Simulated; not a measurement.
## O_i (6-fold void) in TiO2 (Pbcn), charge 0

Wanted: the geometry of O_i (6-fold void) at charge 0 in TiO2 (Pbcn), and the states that it brings. We take a cell of 96 host atoms with 1 O put in.

Main program and level: unnamed code; plane-wave PAW DFT, r2SCAN and PBEsol; relaxation and single points of a defect supercell.

### Step 1. The starting structure

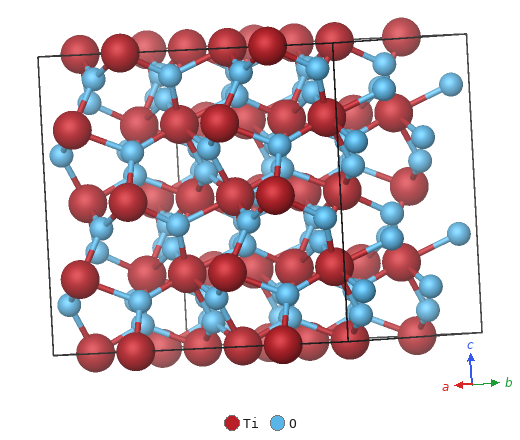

The starting structure, seen slightly off an axis (titanium red, oxygen blue). Some periodic images of atoms are drawn too.

The cell holds 97 atoms: 32 Ti and 65 O. Cell: a = 9.092 Å, b = 11.028 Å, c = 9.789 Å, α = 90.0°, β = 90.0°, γ = 90.0°. It derives from TiO2 (space group Pbcn). Nearest the centre at fractional (0.000, 0.309, 0.375): O97 at 0.00 Å, O57 at 1.97 Å, O12 at 1.97 Å, O55 at 1.97 Å, O6 at 1.97 Å, O65 at 2.04 Å, O8 at 2.04 Å, Ti1 at 2.30 Å.

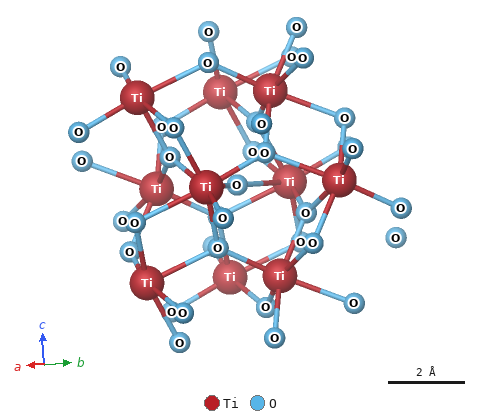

The atoms within 5 Å of the centre. Bonds to atoms that aren't drawn are left out.

The host's dielectric constants go in as inputs: (8.12, 6.56, 7.66) for the electrons alone, (96.87, 32.60, 88.34) with the ions, computed on the host (DFPT, PBEsol, on the r2SCAN cell), and a cell off the functional's own equilibrium shifts the ionic part.

The cell's shortest repeat is 9.1 Å.

### Step 2. Relaxing the atoms, r2SCAN

Random displacements of about 0.05 Å break the site symmetry at the start, so that the relaxation can reach a distorted minimum if there is one. Forces are taken at one point at (¼, ¼, ¼).

q0.relax/input.yaml reads:

```yaml
crystal:
  lattice:
    - [9.09218302, 0.0, 0.0]
    - [0.0, 11.02768453, 0.0]
    - [0.0, 0.0, 9.78927108]
  atoms:
    - { symbol: Ti, position: [0.25, 0.33790859, 0.375] }
    - { symbol: Ti, position: [0.0, 0.41209141, 0.125] }
    - { symbol: Ti, position: [0.25, 0.16209141, 0.125] }
    - { symbol: Ti, position: [0.0, 0.08790859, 0.375] }
    - { symbol: O, position: [0.36443559, 0.30908112, 0.04041709] }
    - { symbol: O, position: [0.11443559, 0.44091888, 0.45958291] }
    - { symbol: O, position: [0.38556441, 0.44091888, 0.29041709] }
    - { symbol: O, position: [0.13556441, 0.30908112, 0.20958291] }
    - { symbol: O, position: [0.36443559, 0.19091888, 0.29041709] }
    - { symbol: O, position: [0.11443559, 0.05908112, 0.20958291] }
[... 1 atom line left out ...]
    - { symbol: O, position: [0.13556441, 0.19091888, 0.45958291] }
[... 1 atom line left out ...]
    - { symbol: Ti, position: [0.0, 0.41209141, 0.625] }
    - { symbol: Ti, position: [0.25, 0.16209141, 0.625] }
[... 1 atom line left out ...]
    - { symbol: O, position: [0.36443559, 0.30908112, 0.54041709] }
    - { symbol: O, position: [0.11443559, 0.44091888, 0.95958291] }
[... 1 atom line left out ...]
    - { symbol: O, position: [0.13556441, 0.30908112, 0.70958291] }
[... 1 atom line left out ...]
    - { symbol: O, position: [0.11443559, 0.05908112, 0.70958291] }
    - { symbol: O, position: [0.38556441, 0.05908112, 0.54041709] }
    - { symbol: O, position: [0.13556441, 0.19091888, 0.95958291] }
[... 3 atom lines left out ...]
    - { symbol: Ti, position: [0.0, 0.58790859, 0.375] }
[... 1 atom line left out ...]
    - { symbol: O, position: [0.11443559, 0.94091888, 0.45958291] }
[... 3 atom lines left out ...]
    - { symbol: O, position: [0.11443559, 0.55908112, 0.20958291] }
[... 1 atom line left out ...]
    - { symbol: O, position: [0.13556441, 0.69091888, 0.45958291] }
[... 9 atom lines left out ...]
    - { symbol: O, position: [0.11443559, 0.55908112, 0.70958291] }
[... 2 atom lines left out ...]
    - { symbol: Ti, position: [0.75, 0.33790859, 0.375] }
[... 1 atom line left out ...]
    - { symbol: Ti, position: [0.75, 0.16209141, 0.125] }
[... 1 atom line left out ...]
    - { symbol: O, position: [0.86443559, 0.30908112, 0.04041709] }
    - { symbol: O, position: [0.61443559, 0.44091888, 0.45958291] }
    - { symbol: O, position: [0.88556441, 0.44091888, 0.29041709] }
    - { symbol: O, position: [0.63556441, 0.30908112, 0.20958291] }
    - { symbol: O, position: [0.86443559, 0.19091888, 0.29041709] }
    - { symbol: O, position: [0.61443559, 0.05908112, 0.20958291] }
    - { symbol: O, position: [0.88556441, 0.05908112, 0.04041709] }
    - { symbol: O, position: [0.63556441, 0.19091888, 0.45958291] }
[... 2 atom lines left out ...]
    - { symbol: Ti, position: [0.75, 0.16209141, 0.625] }
[... 1 atom line left out ...]
    - { symbol: O, position: [0.86443559, 0.30908112, 0.54041709] }
[... 1 atom line left out ...]
    - { symbol: O, position: [0.88556441, 0.44091888, 0.79041709] }
    - { symbol: O, position: [0.63556441, 0.30908112, 0.70958291] }
    - { symbol: O, position: [0.86443559, 0.19091888, 0.79041709] }
[... 1 atom line left out ...]
    - { symbol: O, position: [0.88556441, 0.05908112, 0.54041709] }
[... 7 atom lines left out ...]
    - { symbol: O, position: [0.88556441, 0.94091888, 0.29041709] }
[... 1 atom line left out ...]
    - { symbol: O, position: [0.86443559, 0.69091888, 0.29041709] }
[... 1 atom line left out ...]
    - { symbol: O, position: [0.88556441, 0.55908112, 0.04041709] }
[... 11 atom lines left out ...]
    - { symbol: O, position: [0.88556441, 0.55908112, 0.54041709] }
[... 1 atom line left out ...]
    - { symbol: O, position: [0.0, 0.308589, 0.375] }
  host:
    repeats: [2, 2, 2]
    atoms:
      - { symbol: Ti, position: [0.5, 0.67581718, 0.75] }
      - { symbol: Ti, position: [0.0, 0.82418282, 0.25] }
      # ... 10 more atoms of the perfect host
basis:
  ecutwfc: 500
  xc_grid: 2
hamiltonian:
  xc: r2scan
  pseudopotentials: { kind: paw, paw: { folder: soft_1 } }
kpoints:
  mp_grid: { grid: [1, 1, 1], shift: [0.25, 0.25, 0.25] }
scf:
  occupations: { method: fixed }
  max_iter: 60
output:
  forces: true
  charged_corrections:
    epsilon: [8.12, 6.56, 7.66]
    static_epsilon: [96.87, 32.6, 88.34]
    defect_position: [0.0, 0.308589, 0.375]
relax:
  f_tol: 0.02
  max_steps: 80
  random_displacement: { amplitude: 0.05, seed: 3314 }
checkpoint:
  write: "../q0.relax.run"
  compress: false
  write_wavefunctions: true
  write_every: 100000
```

Started as:

```
$ dft run input.yaml --threads 32 --pin off --max-ram 56524MiB --backend cuda --events-out ev --progress --plain --runs-dir out --max-vram 78GiB
```

Numbers of over 12 decimals in the logs are rounded to 6 here.

Output:

```text
[... repeated set-up lines and file paths are left out, and long positions are rounded to six places ...]
Engine: dft, aarch64-unknown-linux-gnu
Pseudopotentials: kind: paw
Pseudopotential: Ti, paw, valence charge 12, recommended cutoff 500 eV (meta_gga), soft_1/Ti.paw
Pseudopotential: O, paw, valence charge 6, recommended cutoff 500 eV (meta_gga), soft_1/O.paw
Functional definition: r2SCAN
  parameter k0 = 0.174
  parameter k1 = 0.065
  parameter a1 = 4.9479
  exchange = r2scan_x(k0 = k0, k1 = k1, a1 = a1)
  correlation = r2scan_c
[...]
Crystal: 97 atoms, lattice volume = 981.528 Å³
Basis set: ecut = 500 eV, 24899 PW (Γ), exchange–correlation on 144×162×144 points (8 copies of the dense FFT grid, shifted against one another)
Bands: 484, of which v1, the nominal top of the filled ones, is band 387 counted from 1 (386 counted from 0)
Symmetry: 1 space group operations
k-points: 1
Non-local potential: Ti, projectors of the file, l = 0: 3, l = 1: 2, l = 2: 3, l = 3: 1
Non-local potential: O, projectors of the file, l = 0: 2, l = 1: 2, l = 2: 1
PAW form: soft (Blöchl's): semilocal exchange-correlation on the pseudo side does not see the compensation charge
PAW frozen core: Ti, regenerated for the run's functional (the file was generated under x = pbe(κ = 0.804, μ = 0.219515), c = pbe(β = 0.066725))
PAW frozen core: O, regenerated for the run's functional (the file was generated under x = pbe(κ = 0.804, μ = 0.219515), c = pbe(β = 0.066725))
PAW one-centre angular grid: Ti, 590 points (default); XC on 160 Gauss nodes
PAW one-centre angular grid: O, 302 points (default); XC on 160 Gauss nodes
Initial density: superposition of atomic densities (chi_scale 0.1, normalization cell, long waves kept (reshape's long-wave potential 0.27 eV rms))
Initial wavefunctions: pseudopotential atomic-orbital guess
[...]
Functional: x = r2scan, c = r2scan; τ floored in thin density (d = 2e-4 eV/Å³)
SCF iter   1: F=—  HF=-117241.808303 eV  |F-HF|=—  |Δ(HF+E_count)|=         —  Δρ=1.04e-1  dr2=1.86e2  dr2_τ=1.30e1  ethr=3.10e-3  ⟨swp⟩=3.0  Hψ=1315  notcnv=0  defer=84
preconditioner: auto → Resta (q_TF=auto, 2.622 Å⁻¹)  ε∞=7.2  [insulator: Δε(μ)=0.034 eV  Ē_g=10.855 eV  n_scr=286 (ndim 8)  ℏωp=27.0 eV  f_vac=0.000  ε∞_Penn≈7.2]
SCF iter   2: F=—  HF=-117247.976326 eV  |F-HF|=—  |Δ(HF+E_count)|=    6.17e0  Δρ=9.22e-2  dr2=9.82e1  dr2_τ=1.11e1  ethr=3.10e-3  ⟨swp⟩=4.0  Hψ=1245  notcnv=0  defer=94
[...]
SCF iter  20: F=-117238.312381 eV  HF=-117238.312383 eV  |F-HF|=2.04e-6  |Δ(HF+E_count)|=   3.02e-7  Δρ=2.55e-5  dr2=3.75e-6  dr2_τ=4.05e-7  ethr=1.29e-9  ⟨swp⟩=2.0  Hψ=1141  notcnv=0
SCF 1 converged in 20 iterations: F = -117238.312381 eV  dr2 = 3.75e-6
  greatest PAW one-centre occupation: 1.000 electrons in one spin orbital (limit 2), on the Ti atom at site 2 (counted from 0), in its partial waves of l = 0
relax step   1: F+E_penalty+E_count = -117238.31238139 eV  Δ(F+E_penalty+E_count) = +0.000e0 eV  max|allowed force component| = 3.514e0 eV/Å  Δτ_max = 0.0000 Å  (20 SCF iters, dr2 threshold 1.00e-5 eV, accepted)
[... the SCF cycles and remarks between the steps are left out from here to the last step ...]
relax step   2: F+E_penalty+E_count = -117241.40223566 eV  Δ(F+E_penalty+E_count) = -3.090e0 eV  max|allowed force component| = 2.532e0 eV/Å  Δτ_max = 0.1955 Å  (9 SCF iters, dr2 threshold 1.00e-4 eV, accepted)
relax step   3: F+E_penalty+E_count = -117242.61857246 eV  Δ(F+E_penalty+E_count) = -1.216e0 eV  max|allowed force component| = 2.595e0 eV/Å  Δτ_max = 0.1983 Å  (8 SCF iters, dr2 threshold 1.00e-4 eV, accepted)
[...]
SCF 4 converged in 7 iterations: F = -117243.365270 eV  dr2 = 3.52e-5
relax step   4: F+E_penalty+E_count = -117243.36526985 eV  Δ(F+E_penalty+E_count) = -7.467e-1 eV  max|allowed force component| = 2.142e0 eV/Å  Δτ_max = 0.1962 Å  (7 SCF iters, dr2 threshold 1.00e-4 eV, accepted)
[...]
SCF 5 converged in 7 iterations: F = -117244.240263 eV  dr2 = 1.82e-5
[...]
SCF 7 converged in 6 iterations: F = -117244.870693 eV  dr2 = 4.96e-5
[...]
SCF 9 converged in 7 iterations: F = -117245.267247 eV  dr2 = 2.02e-5
[...]
SCF 11 converged in 7 iterations: F = -117245.359313 eV  dr2 = 1.98e-5
[...]
SCF 13 converged in 8 iterations: F = -117245.271911 eV  dr2 = 5.29e-6
[...]
SCF 15 converged in 7 iterations: F = -117245.426626 eV  dr2 = 2.41e-6
[...]
SCF 17 converged in 10 iterations: F = -117245.444064 eV  dr2 = 3.60e-8
[...]
SCF 19 converged in 9 iterations: F = -117245.451053 eV  dr2 = 2.03e-8
[...]
SCF 21 converged in 8 iterations: F = -117245.428435 eV  dr2 = 3.92e-7
[...]
SCF 23 converged in 7 iterations: F = -117245.454132 eV  dr2 = 1.19e-8
[...]
- { symbol: Ti, position: [-5.963746472058062e-5, 0.590579, 0.874748] }
    - { symbol: O, position: [0.363427, 0.809909, 0.540295] }
    - { symbol: O, position: [0.113465, 0.942526, 0.957161] }
    - { symbol: O, position: [0.385462, 0.942355, 0.791219] }
    - { symbol: O, position: [0.134980, 0.809442, 0.710002] }
    - { symbol: O, position: [0.364126, 0.693022, 0.789829] }
    - { symbol: O, position: [0.113841, 0.561251, 0.709979] }
    - { symbol: O, position: [0.386024, 0.560208, 0.538327] }
    - { symbol: O, position: [0.135319, 0.692779, 0.959210] }
    - { symbol: Ti, position: [0.749714, 0.338584, 0.374341] }
    - { symbol: Ti, position: [0.503606, 0.414712, 0.120615] }
    - { symbol: Ti, position: [0.746978, 0.162200, 0.126145] }
    - { symbol: Ti, position: [0.493467, 0.091352, 0.379450] }
    - { symbol: O, position: [0.863787, 0.310949, 0.039329] }
    - { symbol: O, position: [0.613118, 0.442845, 0.457319] }
    - { symbol: O, position: [0.885692, 0.442257, 0.290359] }
    - { symbol: O, position: [0.635071, 0.311613, 0.208224] }
    - { symbol: O, position: [0.860199, 0.191748, 0.289159] }
    - { symbol: O, position: [0.610641, 0.061881, 0.211103] }
    - { symbol: O, position: [0.882823, 0.060544, 0.038508] }
    - { symbol: O, position: [0.635521, 0.193312, 0.459935] }
    - { symbol: Ti, position: [0.750235, 0.338403, 0.873842] }
    - { symbol: Ti, position: [0.498305, 0.413552, 0.622624] }
    - { symbol: Ti, position: [0.747121, 0.164510, 0.625356] }
    - { symbol: Ti, position: [0.499804, 0.089531, 0.876183] }
    - { symbol: O, position: [0.860142, 0.314712, 0.542192] }
    - { symbol: O, position: [0.615546, 0.443964, 0.957222] }
    - { symbol: O, position: [0.884916, 0.443564, 0.790197] }
    - { symbol: O, position: [0.633686, 0.310437, 0.709162] }
    - { symbol: O, position: [0.864479, 0.194489, 0.789844] }
    - { symbol: O, position: [0.619449, 0.060824, 0.714422] }
    - { symbol: O, position: [0.886087, 0.061014, 0.540013] }
    - { symbol: O, position: [0.633638, 0.193982, 0.959355] }
    - { symbol: Ti, position: [0.745245, 0.836535, 0.376379] }
    - { symbol: Ti, position: [0.496709, 0.916296, 0.128528] }
    - { symbol: Ti, position: [0.750623, 0.665921, 0.123013] }
    - { symbol: Ti, position: [0.502150, 0.590023, 0.372671] }
    - { symbol: O, position: [0.862622, 0.810691, 0.039325] }
    - { symbol: O, position: [0.614390, 0.942259, 0.458612] }
    - { symbol: O, position: [0.881766, 0.941894, 0.287151] }
    - { symbol: O, position: [0.632994, 0.811359, 0.209945] }
    - { symbol: O, position: [0.863614, 0.693328, 0.289587] }
    - { symbol: O, position: [0.616408, 0.562072, 0.207903] }
    - { symbol: O, position: [0.885560, 0.561165, 0.040324] }
    - { symbol: O, position: [0.635162, 0.693369, 0.459159] }
    - { symbol: Ti, position: [0.744752, 0.841629, 0.873749] }
    - { symbol: Ti, position: [0.496205, 0.915904, 0.622425] }
    - { symbol: Ti, position: [0.749966, 0.665347, 0.626895] }
    - { symbol: Ti, position: [0.500695, 0.590146, 0.872589] }
    - { symbol: O, position: [0.859752, 0.809810, 0.542416] }
    - { symbol: O, position: [0.611767, 0.943762, 0.962051] }
    - { symbol: O, position: [0.883502, 0.942963, 0.791633] }
    - { symbol: O, position: [0.634290, 0.810889, 0.710707] }
    - { symbol: O, position: [0.863747, 0.693184, 0.790710] }
    - { symbol: O, position: [0.613526, 0.560444, 0.707882] }
    - { symbol: O, position: [0.884763, 0.561484, 0.540772] }
    - { symbol: O, position: [0.634408, 0.693328, 0.958735] }
    - { symbol: O, position: [0.108135, 0.229814, 0.460209] }
```

Run time: 22 s. Hardware: 1 × NVIDIA GB200 with 32 threads of Arm Neoverse V2, shared host; peak memory 1.9 GiB; 76 s of CPU time.

The steps of the relaxation (22 of 23):

| step | energy less that of the first step (eV) | largest force component (eV/Å) |
| --- | --- | --- |
| 1 | 0.0000 | 3.5136 |
| 2 | -3.0899 | 2.5323 |
| 3 | -4.3062 | 2.5954 |
| 4 | -5.0529 | 2.1420 |
| 5 | -5.9279 | 1.8541 |
| 6 | -6.1669 | 3.8510 |
| 7 | -6.5583 | 0.6862 |
| 8 | -6.8300 | 0.5915 |
| 9 | -6.9549 | 0.5901 |
| 10 | -7.0162 | 0.3726 |
| 11 | -7.0469 | 0.4754 |
| 13 | -6.9595 | 0.7489 |
| 14 | -7.0954 | 0.1205 |
| 15 | -7.1142 | 0.1521 |
| 16 | -7.0614 | 0.8032 |
| 17 | -7.1317 | 0.2507 |
| 18 | -7.1297 | 0.1826 |
| 19 | -7.1387 | 0.0782 |
| 20 | -7.1393 | 0.1061 |
| 21 | -7.1161 | 0.7187 |
| 22 | -7.1414 | 0.0323 |
| 23 | -7.1418 | 0.0151 |

Relaxation steps 13, 16, 18, 21 were tried and not accepted.

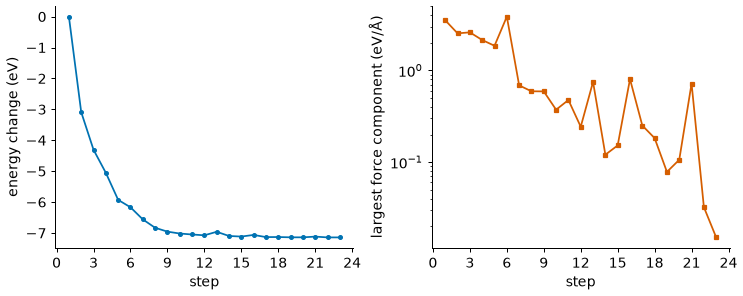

Energy and largest force along the relaxation.

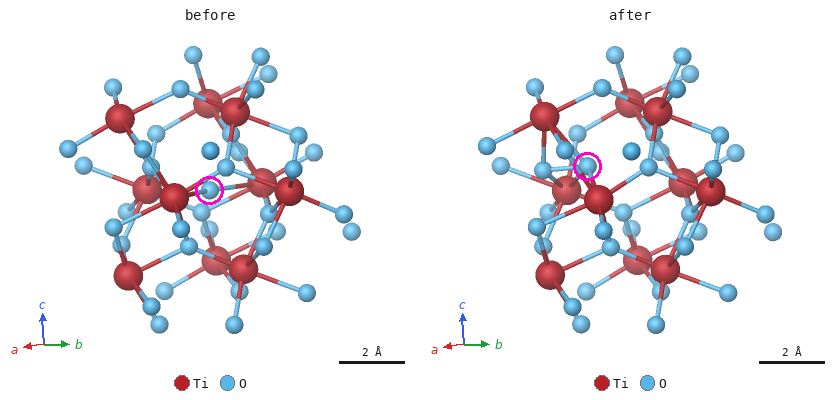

Before and after: the atoms that start within 5 Å of the centre. O97, which moves most, is ringed if it is among them. Bonds to atoms that aren't drawn are left out.

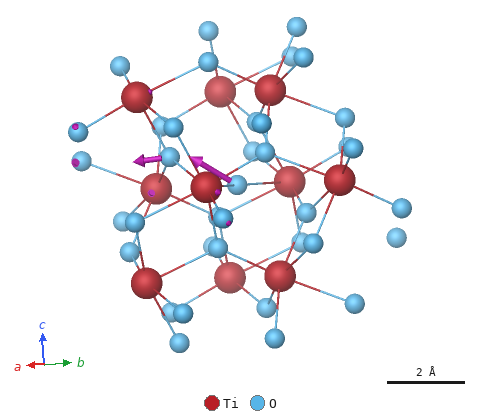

Displacements in the relaxation from the typed sites near the centre, scaled, the mean shift taken out; the longest in the cell stands for 1.55 Å. Bonds to atoms that aren't drawn are left out.

The atoms that moved most (Å, from the sites as typed, ahead of the random displacement, the mean shift of all atoms taken out):

| atom | dx | dy | dz | length |
| --- | --- | --- | --- | --- |
| O97 | 0.980 | -0.872 | 0.831 | 1.553 |
| O12 | 0.333 | -0.866 | -0.077 | 0.931 |
| O30 | -0.125 | -0.235 | -0.030 | 0.268 |
| Ti4 | -0.127 | -0.145 | -0.053 | 0.200 |
| Ti1 | 0.015 | 0.157 | -0.065 | 0.171 |
| O23 | 0.130 | 0.025 | 0.093 | 0.162 |
| Ti15 | -0.071 | 0.102 | 0.045 | 0.132 |
| O7 | 0.025 | 0.085 | -0.059 | 0.106 |

The largest force component ends at 0.0151 eV/Å, within the tolerance of 0.02 eV/Å. The energy fell by 7.14 eV, counted from the randomly displaced start.

Neighbours of O97 at the end:

| atom | distance (Å) |
| --- | --- |
| O12 | 1.421 |
| Ti1 | 2.084 |
| Ti15 | 2.160 |
| Ti4 | 2.218 |
| O6 | 2.404 |
| O65 | 2.570 |
| O17 | 2.588 |
| O20 | 2.645 |
| O8 | 2.661 |

Among the atoms that came to bonding distance: O12–O97 1.42 Å (from 1.97).

(Part 1 of 2 ends here.)

[Logs are printed without paths, hosts, clocks, repeated set-up lines and the standing remarks that a program may print on its own settings, such as how far it seeks lower states.]

[Hosts, paths, dates, database ids (printed as entryN), source tags and the programs' standing remarks are cut or masked in the printed files.]

[A defect's name tells the site on which it was built; relaxed atoms can leave that site.]

[For some hosts the program warned that the k-mesh of the response run may be too coarse for force constants and the static dielectric constant; such warnings are not shown here.]
